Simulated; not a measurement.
## AlAu (Pm-3m): phonons and vibrational spectra

Wanted: vibrations and spectra of AlAu (Pm-3m); the cell is already relaxed. After the zone centre comes a 4×4×4 q mesh on a 16×16×16 k mesh.

Program: an electronic-structure code. Level of theory: DFT PBEsol, scalar-relativistic, plane waves, PAW; PAW set soft_1. Results are calculated unless marked as measured.

### 1. The structure

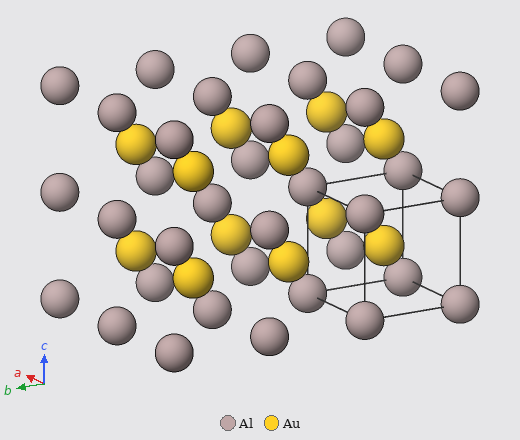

The starting structure, seen from a free direction (aluminium light grey, gold yellow). 2×3×2 cells are drawn. Some periodic images of atoms are drawn too.

Coordinates:

```cif
data_structure
_symmetry_space_group_name_H-M 'Pm-3m'
_symmetry_Int_Tables_number 221
_cell_length_a 3.1774
_cell_length_b 3.1774
_cell_length_c 3.1774
_cell_angle_alpha 90.000
_cell_angle_beta 90.000
_cell_angle_gamma 90.000
_cell_volume 32.08
loop_
_atom_site_label
_atom_site_type_symbol
_atom_site_symmetry_multiplicity
_atom_site_Wyckoff_symbol
_atom_site_fract_x
_atom_site_fract_y
_atom_site_fract_z
_atom_site_occupancy
Al1 Al 1 a 0.00000 0.00000 0.00000 1
Au1 Au 1 b 0.50000 0.50000 0.50000 1
```

### 2. Zone-centre response

The cell comes from relaxations at this level that are not shown. The zone centre comes first: it holds the modes that light can see, as far as symmetry allows. No field response is asked, since the mesh shows no gap.

Contents of input.yaml:

```yaml
crystal:
  lattice:
    - [3.1773803787, 0.0, 0.0]
    - [0.0, 3.1773803787, 0.0]
    - [0.0, 0.0, 3.1773803787]
  atoms:
    - { symbol: Al, position: [0.0, 0.0, 0.0] }
    - { symbol: Au, position: [0.5, 0.5, 0.5] }
kpoints:
  mp_grid: { grid: [16, 16, 16] }
hamiltonian:
  xc: pbesol
  pseudopotentials: { kind: paw, paw: { folder: soft_1 }, xc_functional: pbe }
scf:
  occupations: { method: methfessel_paxton, width: 0.2 }
output:
  eigenvalues: true
phonons:
  method: dfpt
```

Launch:

```console
dft run input.yaml --threads 4 --pin off --max-ram 10240MiB --backend cpu --events-out ev --progress --plain --runs-dir out
```

Numbers of over 12 decimals in the logs are rounded to 6 here.

Log:

```text
Engine: dft, x86_64-unknown-linux-gnu
Pseudopotentials: kind: paw
Pseudopotential: Al, paw, valence charge 3, recommended cutoff 420 eV (normal), soft_1/Al.paw
Pseudopotential: Au, paw, valence charge 19, recommended cutoff 420 eV (normal), soft_1/Au.paw
Functional definition: PBEsol
  exchange = pbesol_x
  correlation = pbesol_c
Crystal: 2 atoms, lattice volume = 32.078 Å³
Basis set: ecut = 420 eV, 619 PW (Γ), exchange–correlation on 48×48×48 points (8 copies of the dense FFT grid, shifted against one another)
Bands: 15, of which v1, the nominal top of the filled ones, is band 11 counted from 1 (10 counted from 0)
Symmetry: 48 space group operations
k-points: 405 of 4096 (irreducible under 8 space group operations, time reversal used)
Non-local potential: Al, projectors of the file, l = 0: 2, l = 1: 2, l = 2: 1
Non-local potential: Au, projectors of the file, l = 0: 3, l = 1: 2, l = 2: 2, l = 3: 1
PAW form: soft (Blöchl's): semilocal exchange-correlation on the pseudo side does not see the compensation charge
PAW frozen core: Al, regenerated for the run's functional, and the local potential with it (the file was generated under x = pbe(κ = 0.804, μ = 0.219515), c = pbe(β = 0.066725))
PAW frozen core: Au, regenerated for the run's functional, and the local potential with it (the file was generated under x = pbe(κ = 0.804, μ = 0.219515), c = pbe(β = 0.066725))
PAW one-centre angular grid: Al, 110 points (default); XC on 64 Gauss nodes
PAW one-centre angular grid: Au, 590 points (default); XC on 64 Gauss nodes
Initial density: superposition of atomic densities (chi_scale 0.1, normalization cell, long waves kept (reshape's long-wave potential 0.00 eV rms))
Initial wavefunctions: pseudopotential atomic-orbital guess
Functional: x = pbesol(κ = 0.804, μ = 0.123457), c = pbesol(β = 0.046)
SCF iter   1: F=—  HF=-13535.312845 eV  |F-HF|=—  |Δ(HF+E_count)|=         —  Δρ=1.12e-1  dr2=5.37e0  ethr=3.10e-3  ⟨swp⟩=4.1  Hψ=27448  notcnv=0
preconditioner: auto → none  [metal: Δε(μ)=0.009 eV  Ē_g=9.459 eV  σ=0.200 eV  W_gap=0.04  n_scr=6 (ndim 8)  ℏωp=24.5 eV  f_vac=0.000  D(μ)=0.86/eV (n_scr^D=6)  sad-step TF]
SCF iter   2: F=—  HF=-13534.481661 eV  |F-HF|=—  |Δ(HF+E_count)|=   8.31e-1  S|Δr|=    0.00e0  Δρ=6.62e-2  dr2=1.99e0  ethr=3.10e-3  ⟨swp⟩=2.8  Hψ=13019  notcnv=0  defer=9
SCF iter   3: F=—  HF=-13533.964071 eV  |F-HF|=—  |Δ(HF+E_count)|=   5.18e-1  S|Δr|=    0.00e0  Δρ=6.30e-3  dr2=2.08e-2  ethr=3.10e-3  ⟨swp⟩=2.1  Hψ=10510  notcnv=0  defer=9
SCF iter   4: F=—  HF=-13533.959179 eV  |F-HF|=—  |Δ(HF+E_count)|=   4.89e-3  S|Δr|=    0.00e0  Δρ=1.20e-3  dr2=5.00e-4  ethr=9.46e-5  ⟨swp⟩=2.1  Hψ=11519  notcnv=0  defer=9
SCF iter   5: F=—  HF=-13533.959066 eV  |F-HF|=—  |Δ(HF+E_count)|=   1.13e-4  S|Δr|=    0.00e0  Δρ=2.11e-4  dr2=1.81e-5  ethr=2.27e-6  ⟨swp⟩=2.4  Hψ=8533  notcnv=0  defer=9
SCF iter   6: F=—  HF=-13533.959062 eV  |F-HF|=—  |Δ(HF+E_count)|=   3.79e-6  S|Δr|=    0.00e0  Δρ=1.07e-5  dr2=6.09e-8  ethr=8.23e-8  ⟨swp⟩=2.2  Hψ=8598  notcnv=0  defer=9
SCF iter   7: F=—  HF=-13533.959062 eV  |F-HF|=—  |Δ(HF+E_count)|=   3.48e-7  S|Δr|=    0.00e0  Δρ=8.93e-7  dr2=1.34e-10  ethr=2.77e-10  ⟨swp⟩=2.1  Hψ=8932  notcnv=0  defer=9
SCF iter   8: F=-13533.959062 eV  HF=-13533.959062 eV  |F-HF|=1.82e-11  |Δ(HF+E_count)|=  5.64e-11  S|Δr|=    0.00e0  Δρ=1.57e-7  dr2=9.24e-12  ethr=1.00e-12  ⟨swp⟩=6.3  Hψ=28492  notcnv=0
the search or the solves at the SCF's close seem to have found levels that the self-consistency loop had missed (the run counts 2). By its estimate they hold under 1e-12 electrons; where the run keeps them, the occupations were computed again with them
SCF 1 converged in 8 iterations: F = -13533.959062 eV  dr2 = 9.24e-12
  greatest PAW one-centre occupation: 1.000 electrons in one spin orbital (limit 2), on the Au atom at site 1 (counted from 0), in its partial waves of l = 0
DFPT response loops at Γ: preconditioner auto → Kerker (q_TF=auto, 2.562 Å⁻¹) (partly filled bands, converged f_vac=0.000); β = 1.00, the filter's whole step (`scf.mixing.beta` (0.50) is not read by the response loops under this deck's `scf.mixing.preconditioner`; to damp them name `kerker` or `kerker_dos`, under which they read `scf.mixing.beta`, and type it under 1.00, their step now; both keys bind the ground state too); Broyden in place of MSR1
SCF converged after 8 iterations
Stability not checked: this state was not tested for a lower state beside it, because cold or Methfessel-Paxton smearing, or corrected tetrahedra, fill the levels in a way that the test cannot read (fill_not_monotonic; see scf.lower_state_search)
Free energy (F): -13533.959062 eV
Harris-Foulkes:  -13533.959062 eV  (|F-HF|=1.82e-11)
Internal energy: -13533.958621 eV  (E = F + TS)
E sigma→0 (E₀):  -13533.958952 eV
Entropy (-TS):   -0.000441 eV (-0.221 meV/atom)
Fermi energy:    15.997068 eV
--- Per-component energies (eV) ---
  E_band       = -291.930362
  E_kinetic    = 601.460001
  E_local      = -2409.630157  (includes V_loc(G=0)·N_el)
  E_nonlocal   = 108.376199
  E_hartree    = 1050.123706
  E_xc         = -253.020458
  E_vxc        = -292.482957  (∫ρ·V_xc dr)
  E_paw        = -10045.635442  (= ΣΔE_a)
  E_vpaw       = -399.902275  (= ΣTr[D̂ρ^β])
  E_aug_tail   = 0.001591  (compensation charges beyond the density's cutoff)
  E_ewald      = -2585.962729
  E_core_change = 0.328666  (= ΣΔE_core)
  E_smearing   = -0.000441  (= −TS)
  E_closure    = 0.000000  (closes the sum)
  Σ components = -13533.959062   (vs F -13533.959062, Δ=0.00e0)
--- Band table (eV; the first three rows and the last of 405) ---
  k-point 0: bands = [... 7 lower, 11.0934, 11.0934, 11.0934, 18.7742, 18.7742, 18.7742, 23.0628, 23.3926]
  k-point 1: bands = [... 7 lower, 11.0496, 11.0496, 11.0980, 18.2425, 18.8788, 18.8788, 23.2120, 23.3161]
  k-point 2: bands = [... 7 lower, 10.9292, 10.9292, 11.1113, 17.1279, 19.1817, 19.1817, 23.1020, 23.3282]
  k-point 404: bands = [... 7 lower, 12.0463, 12.0463, 15.6239, 16.7183, 16.7183, 16.7183, 18.2421, 19.6988]
--- Phonons (Γ-DFPT): 2 representative perturbations + reference, on 405 of 4096 k-points (Σ response iterations 7) ---
  k mesh reduced under 8 symmetry operations, with k and −k counted as one. Each operation leaves every solved perturbation unchanged. A smaller set is not used because it would not reduce the number of displacements times k-points to solve
  ASR residual: 1.215e-4 → 0.000e0 eV/Å²; symmetrization residual: 7.672e-7 eV/Å²
  ASR residual per site (eV/Å²): 8.47e-6 1.22e-4
  Γ frequencies (cm⁻¹): 0.00 0.00 0.00 158.15 158.15 158.15
  non-analytic LO–TO correction: not included (Born effective charges unavailable; polar crystals: no LO–TO splitting at Γ)
```

The job ended after 7.3 s (4 threads of Intel Xeon 6975P-C (Granite Rapids), shared host; peak memory 0.82 GiB; 26 s of CPU time).

The column dr2 measures how far the density is from self-consistency, as an energy; F and HF (Harris–Foulkes) agree once it is small.

Numbers from this step:

```yaml
volume_per_atom: 16.04 Å³
gap_on_the_k_mesh: 0 eV
sum_rule_residual_before_enforcement: 1.22e-4 eV/Å²
point_group: m-3m
highest_optical_mode_at_the_zone_centre_no_lo_to_term: 158.2 cm⁻¹
lowest_optical_zone_centre_mode: 158.2 cm⁻¹
```

Patterns of degenerate modes are one choice out of their space. The modes at Γ (shares of kinetic energy by element, %):

| mode | frequency (cm⁻¹) | symmetry | Al % | Au % |
| --- | --- | --- | --- | --- |
| 1 | 0.0 | acoustic | 12 | 88 |
| 2 | 0.0 | acoustic | 12 | 88 |
| 3 | 0.0 | acoustic | 12 | 88 |
| 4 | 158.2 | T1u | 88 | 12 |
| 5 | 158.2 | T1u | 88 | 12 |
| 6 | 158.2 | T1u | 88 | 12 |

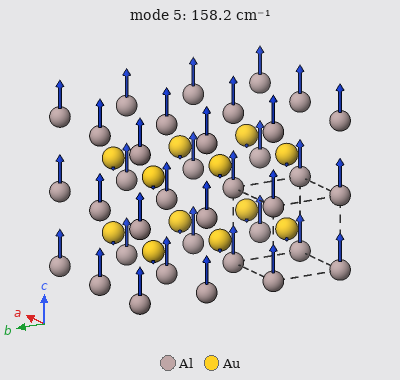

Displacement patterns of mode 5 at Γ; arrows are exaggerated. 2×3×2 cells are drawn. Some periodic images of atoms are drawn too.

Before it was imposed, the acoustic sum rule was missed by 1.2e-4 eV/Å². Small misses are needed for a sound result but don't prove that mesh and cutoff are converged. The lowest optical mode is real, 158 cm⁻¹.

### 3. Phonons on a q mesh

Stability and thermal properties need the whole zone. Linear response on a 4×4×4 q mesh gives force constants as far as a supercell of that size would.

input.yaml, as its differences from that of step 2:

```diff
@@ -19 +19,8 @@
   method: dfpt
+  qmesh: [4, 4, 4]
+  temperatures: { t_max: 1000, t_step: 50 }
+  qpath:
+    path:
+      - [[0.0, 0.0, 0.0], [0.0, 0.5, 0.0], [0.5, 0.5, 0.0], [0.0, 0.0, 0.0], [0.5, 0.5, 0.5], [0.0, 0.5, 0.0]]
+      - [[0.5, 0.5, 0.5], [0.5, 0.5, 0.0]]
+    npoints: 10
```

Log:

```text
[...]
Crystal: 2 atoms, lattice volume = 32.078 Å³
Basis set: ecut = 420 eV, 619 PW (Γ), exchange–correlation on 48×48×48 points (8 copies of the dense FFT grid, shifted against one another)
Bands: 15, of which v1, the nominal top of the filled ones, is band 11 counted from 1 (10 counted from 0)
[... 1 set-up line as in the run before ...]
k-points: 165 of 4096
[...]
SCF iter   1: F=—  HF=-13535.312844 eV  |F-HF|=—  |Δ(HF+E_count)|=         —  Δρ=1.12e-1  dr2=5.38e0  ethr=3.10e-3  ⟨swp⟩=4.1  Hψ=11231  notcnv=0
[...]
SCF iter   8: F=-13533.959062 eV  HF=-13533.959062 eV  |F-HF|=3.64e-12  |Δ(HF+E_count)|=  6.37e-11  S|Δr|=    0.00e0  Δρ=1.57e-7  dr2=9.30e-12  ethr=1.00e-12  ⟨swp⟩=6.3  Hψ=11643  notcnv=0
[...]
SCF 1 converged in 8 iterations: F = -13533.959062 eV  dr2 = 9.30e-12
[...]
iter 1 solved again at ethr=2.50e-9 eV; its pass at ethr=3.10e-3 eV (dr2=5.51e-7 eV) is discarded
[...]
SCF iter   2: F=-13533.959062 eV  HF=-13533.959062 eV  |F-HF|=3.64e-12  |Δ(HF+E_count)|=   6.72e-8  S|Δr|=    0.00e0  Δρ=1.38e-7  dr2=5.05e-12  ethr=1.00e-12  ⟨swp⟩=2.6  Hψ=9888  notcnv=0
SCF 2 converged in 2 iterations: F = -13533.959062 eV  dr2 = 5.05e-12
phonons: the bands overlap, so this run is a metal and interpolates without the dipole-dipole term. If the crystal is really an insulator or semiconductor, its LO-TO splitting is missing
NSCF: frozen V_eff on 165 k-points
[...]
DFPT response loops at q = (0, 0, 0) (fractional): preconditioner auto → Kerker (q_TF=auto, 2.562 Å⁻¹) (partly filled bands, converged f_vac=0.000); β = 1.00, the filter's whole step (`scf.mixing.beta` (0.50) is not read by the response loops under this deck's `scf.mixing.preconditioner`; to damp them name `kerker` or `kerker_dos`, under which they read `scf.mixing.beta`, and type it under 1.00, their step now; both keys bind the ground state too); Broyden in place of MSR1
[...]
SCF converged after 8 iterations
[...]
Free energy (F): -13533.959062 eV
[...]
Internal energy: -13533.958621 eV  (E = F + TS)
E sigma→0 (E₀):  -13533.958952 eV
Entropy (-TS):   -0.000441 eV (-0.221 meV/atom)
Fermi energy:    15.997068 eV
[...]
--- Band table (eV; the first three rows and the last of 165) ---
  k-point 0: bands = [... 7 lower, 11.0934, 11.0934, 11.0934, 18.7742, 18.7742, 18.7742, 23.0628, 23.3926]
  k-point 1: bands = [... 7 lower, 11.0496, 11.0496, 11.0980, 18.2425, 18.8788, 18.8788, 23.2120, 23.3161]
  k-point 2: bands = [... 7 lower, 10.9292, 10.9292, 11.1113, 17.1279, 19.1817, 19.1817, 23.1020, 23.3282]
  k-point 164: bands = [... 7 lower, 12.0463, 12.0463, 15.6239, 16.7183, 16.7183, 16.7183, 18.2421, 19.6988]
--- Phonons (Γ-DFPT): 2 representative perturbations + reference (Σ response iterations 7) ---
  ASR residual: 1.262e-4 → 0.000e0 eV/Å²; symmetrization residual: 6.966e-8 eV/Å²
  ASR residual per site (eV/Å²): 8.37e-6 1.26e-4
  Γ frequencies (cm⁻¹): 0.00 0.00 0.00 158.15 158.15 158.15
--- Phonons (arbitrary-q DFPT): 10 irreducible q on the 4×4×4 mesh ---
  q = [0.0000, 0.0000, 0.0000] (star 1, of the zone-centre solve; hermiticity 6.38e-8, symmetrization 2.22e-12): -0.00 -0.00 0.00 158.15 158.15 158.15
  q = [0.0000, 0.0000, 0.2500] (star 6, 4 solved perturbations in 4032 linear systems a pass and spin channel, the states on 1296 of 4096 k-point pairs; hermiticity 5.69e-7, symmetrization 3.31e-14): 22.70 22.70 64.93 170.86 170.86 224.96
[...]
q = [0.0000, 0.2500, -0.5000] (star 12, 6 solved perturbations on 1296 of 4096 k-point pairs; hermiticity 6.96e-7, symmetrization 5.01e-14): 20.17 49.13 49.29 172.48 212.06 256.53
[...]
sum rule: each row above includes the acoustic sum rule's correction from the zone centre's row sums; it moved no ω² by more than (0.42 cm⁻¹)²
  mesh force constants: q→R imaginary residual 4.58e-18; ASR residual 1.262e-4 → 0.000e0 eV/Å²; symmetrization residual 1.776e-15 eV/Å²
  interpolated dispersion: 62 rows × 6 modes
  density of states and harmonic sums: on the 20×20×20 q-mesh, interpolated from the force constants of a 4×4×4 supercell (no non-analytic term)
  largest difference from the sums on the solved wave vectors: F 6.14e-2 eV, S 7.42e-5 and C_V 1.34e-5 eV/K
  zero-point energy: 0.045748 eV/cell   skipped modes (ω ≤ 0): 86, of them read as no rigid motion or as one in doubt: 83 (2.259e-1 modes/cell left out, lowest -42.52 cm⁻¹)   left out of the sums: 3.77e-2 of the cell's modes: C_V's classical limit lies that fraction below 3 k_B per atom; for a crystal, a wire or a layer, F and S can be off by more, and a phonons.interpolated_qmesh denser along its periods is the remedy for the sampling
```

Run time: 3.6 min. Hardware: 4 threads; peak memory 2.5 GiB.

This step gave:

```yaml
sum_rule_residual_before_enforcement: 1.26e-4 eV/Å²
lowest_frequency_on_the_path: -42.52 cm⁻¹
highest_frequency_on_the_path_or_at_a_solved_wavevector: 283.2 cm⁻¹
lowest_mode_on_the_q_mesh_acoustic_modes_at_gamma_apart: -42.52 cm⁻¹
```

Frequencies (cm⁻¹) solved at each irreducible wavevector; negative means imaginary. Frequencies by wavevector, by row:

| q in reciprocal lattice units | star | mode 1 | mode 2 | mode 3 | mode 4 | mode 5 | mode 6 |
| --- | --- | --- | --- | --- | --- | --- | --- |
| 0 0 0 | 1 | 0 | 0 | 0 | 158.2 | 158.2 | 158.2 |
| 0 0 0.25 | 6 | 22.7 | 22.7 | 64.9 | 170.9 | 170.9 | 225 |
| 0 0 -0.5 | 3 | 30.9 | 30.9 | 79.7 | 178.6 | 178.6 | 283.2 |
| 0 0.25 0.25 | 12 | -10.8 | 26 | 68.6 | 172.9 | 201.2 | 240.2 |
| 0 0.25 -0.5 | 12 | 20.2 | 49.1 | 49.3 | 172.5 | 212.1 | 256.5 |
| 0 -0.5 -0.5 | 3 | -42.5 | -42.5 | -23.1 | 163.8 | 234.7 | 234.7 |
| 0.25 0.25 0.25 | 8 | 39.4 | 39.4 | 49 | 200.4 | 200.4 | 230.8 |
| 0.25 0.25 -0.5 | 12 | 32.5 | 34.8 | 54.6 | 200.8 | 207.1 | 237.9 |
| 0.25 -0.5 -0.5 | 6 | 36.6 | 36.6 | 58.3 | 197.3 | 226.9 | 226.9 |
| -0.5 -0.5 -0.5 | 1 | 69.4 | 69.4 | 69.4 | 219.9 | 219.9 | 219.9 |

Interpolated from a 4×4×4 q mesh. The phonon branches at the labelled points (cm⁻¹):

| point | branch 1 | branch 2 | branch 3 | branch 4 | branch 5 | branch 6 |
| --- | --- | --- | --- | --- | --- | --- |
| Γ | 0 | 0 | 0 | 158 | 158 | 158 |
| X | 31 | 31 | 80 | 178 | 178 | 283 |
| M | -42 | -42 | -23 | 164 | 235 | 235 |
| Γ | 0 | 0 | 0 | 158 | 158 | 158 |
| R | 69 | 69 | 69 | 220 | 220 | 220 |
| X | 31 | 31 | 80 | 178 | 178 | 283 |
| jump to R | 69 | 69 | 69 | 220 | 220 | 220 |
| M | -42 | -42 | -23 | 164 | 235 | 235 |

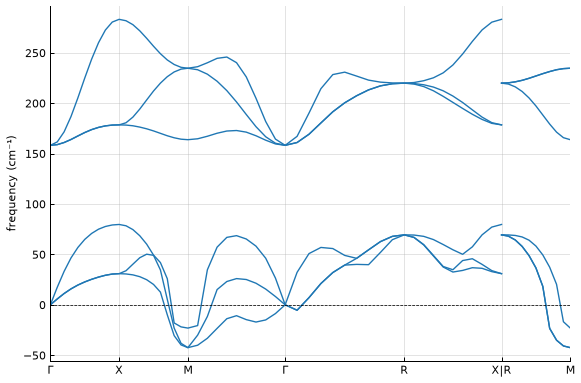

Phonon branches along the path.

The phonon density of states has structure finer than the step of the table below, so its rows give means over 20 cm⁻¹, whole bins alone (the curve runs from -42.5 to 282 cm⁻¹). Peaks (cm⁻¹: height): 27.5: 0.0737, 52.5: 0.0472, 177.5: 0.0565.

Tetrahedra on a 20×20×20 mesh, mean over bins of 5 cm-1. Interpolated from a 4×4×4 q mesh. The phonon density of states by wavenumber; means over each step:

| wavenumber (cm⁻¹) | phonon density of states (1/cm⁻¹/cell) |
| --- | --- |
| -20 | 0.00545 |
| 0 | 0.00962 |
| 20 | 0.0392 |
| 40 | 0.0513 |
| 60 | 0.0384 |
| 80 | 0.00432 |
| 100 | 0 |
| 120 | 0 |
| 140 | 0 |
| 160 | 0.00729 |
| 180 | 0.0414 |
| 200 | 0.0294 |
| 220 | 0.0323 |
| 240 | 0.0280 |
| 260 | 0.00965 |

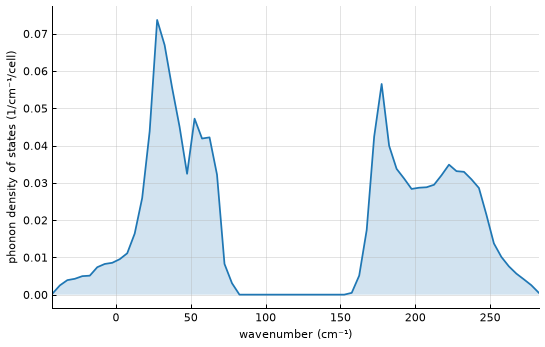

Phonon density of states against wavenumber.

The partial phonon density of states has structure finer than the step of the table below, so its rows give means over 20 cm⁻¹, whole bins alone (the curve runs from -51.7 to 301 cm⁻¹). Peaks (cm⁻¹: height): Al 176.6: 0.0520, 225.3: 0.0331; Au -11.8: 0.0107, 30.3: 0.0712.

Phonopy on the run's constants, 17x17x17 mesh, Gaussian sigma 2.5 cm-1. Interpolated from a 4×4×4 q mesh. Partial phonon density of states against wavenumber; means over each step; values in 1/cm⁻¹/cell:

| wavenumber (cm⁻¹) | Al | Au |
| --- | --- | --- |
| -40 | 2.4e-4 | 0.00176 |
| -20 | 7.1e-4 | 0.00646 |
| 0 | 6.0e-4 | 0.00613 |
| 20 | 0.00223 | 0.0373 |
| 40 | 0.00234 | 0.0496 |
| 60 | 9.6e-4 | 0.0377 |
| 80 | 7.6e-5 | 0.00395 |
| 100 | 0 | 0 |
| 120 | 0 | 0 |
| 140 | 0 | 0 |
| 160 | 0.00670 | 3.8e-4 |
| 180 | 0.0404 | 0.00139 |
| 200 | 0.0277 | 0.00173 |
| 220 | 0.0303 | 0.00215 |
| 240 | 0.0264 | 0.00131 |
| 260 | 0.00931 | 1.7e-4 |
| 280 | 0.00202 | 9.4e-6 |

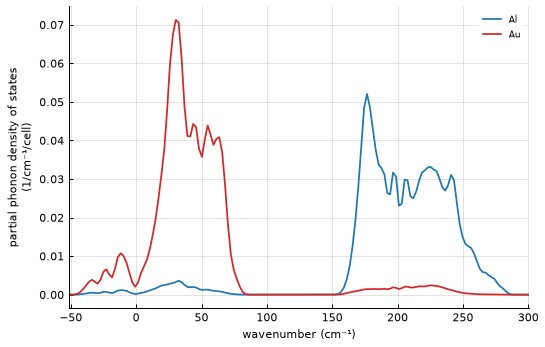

Partial phonon density of states, plotted against wavenumber.

Second derivatives of the energy by pair, one row for each kind of neighbour of each atom listed. Each entry sums the pair over the periodic images of the supercell that the q mesh stands for, and in a polar crystal it holds the long-range dipole part too. Force constants by pair, by row:

| atom | neighbour | distance (Å) | third of the trace (eV/Å²) | along the pair's line (eV/Å²) |
| --- | --- | --- | --- | --- |
| Al1 | itself | 0 | 4.21 | – |
| Al1 | Au | 2.752 | -0.3079 | -1.467 |
| Al1 | Al | 3.177 | -0.1121 | -0.6605 |
| Al1 | Al | 4.493 | -0.0594 | -0.2351 |
| Al1 | Au | 5.269 | 0.0157 | 0.0418 |
| Al1 | Al | 5.503 | -0.0735 | -0.2207 |
| Al1 | Al | 6.355 | -0.0028 | -0.0354 |
| Al1 | Au | 6.925 | -0.0044 | -0.0226 |
| Al1 | Al | 7.105 | -0.0078 | 0.0019 |
| Au2 | itself | 0 | 2.717 | – |
| Au2 | Al | 2.752 | -0.3079 | -1.467 |
| Au2 | Au | 3.177 | -0.1128 | -0.7817 |
| Au2 | Au | 4.493 | 0.0218 | 0.0396 |
| Au2 | Al | 5.269 | 0.0157 | 0.0418 |
| Au2 | Au | 5.503 | -5.00e-4 | 0.0292 |
| Au2 | Au | 6.355 | -0.0892 | -0.3109 |
| Au2 | Al | 6.925 | -0.0044 | -0.0226 |
| Au2 | Au | 7.105 | -0.0124 | 9.00e-4 |

Symmetry leaves 10 wavevectors to solve. The lowest mode among them, the acoustic zeros apart, lies at q = (0, -0.5, -0.5) and is imaginary, 42.5i cm⁻¹, so the energy falls along it.

### 4. Results

```yaml
space_group_within_0p01_a: Pm-3m
volume_per_atom: 16.0 Å³
electronic_character: no gap on this mesh
highest_optical_mode_at_the_zone_centre_no_lo_to_term: 158 cm⁻¹
lowest_optical_zone_centre_mode: 158 cm⁻¹
lowest_mode_on_the_q_mesh_acoustic_modes_at_gamma_apart: -42.5 cm⁻¹
highest_frequency_on_the_path_or_at_a_solved_wavevector: 283 cm⁻¹
imaginary_modes_on_the_4x4x4_q_mesh: yes
```

**Reading.** Modes are clearly imaginary (beyond 10i cm⁻¹) at 2 of the 10 irreducible wavevectors, most at q = (0, -0.5, -0.5) (42.5i cm⁻¹), so this structure is not a minimum of the energy. The optical modes at Γ form one degenerate level at 158 cm⁻¹. The highest mode in this list at Γ, 158.2 cm⁻¹, is mostly motion of Al (88 % of the kinetic energy). With no gap, or one that is small against the smearing, the frequencies hang on the k mesh and the smearing, most of all near Kohn anomalies. Spin-orbit coupling is left out, which can matter for the heavy elements here. The PAW files were made for PBE and serve the other functionals too. These are harmonic frequencies at zero temperature: anharmonic shifts, linewidths and thermal expansion are left out.

[Logs are printed without paths, hosts, clocks, repeated set-up lines and the standing remarks that a program may print on its own settings, such as how far it seeks lower states.]

[Hosts, paths, dates, database ids (printed as entryN), source tags and the programs' standing remarks are cut or masked in the printed files.]
